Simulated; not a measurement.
# Magnetic order in a calculation of EuZn

EuZn (space group Pm3̄m, No. 221). Collinear spins, LDA+U. Arrows show the moments; their direction in space is only a way to draw them. Other atoms are drawn small. Thin lines mark a cell that repeats in the calculation.

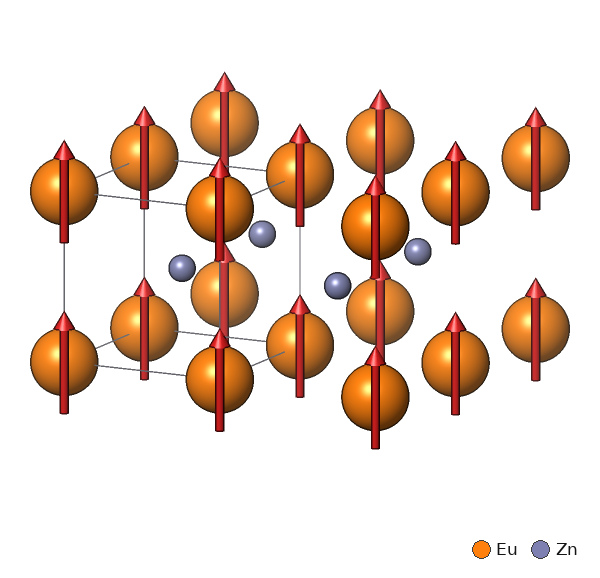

The Eu atoms carry 6.96 μB each, as the program attributes them to the atoms. The cell that ran holds one such atom, so the moments of all Eu atoms are parallel by construction. Whether this order is the lowest in energy takes runs of other orders to tell.

The run (SCF, LDA+U, spin-polarised, EuZn, 2 atoms, k-mesh 12×12×12, cutoff 420 eV) took 15 s on 2 threads of Arm Neoverse V2, shared host.
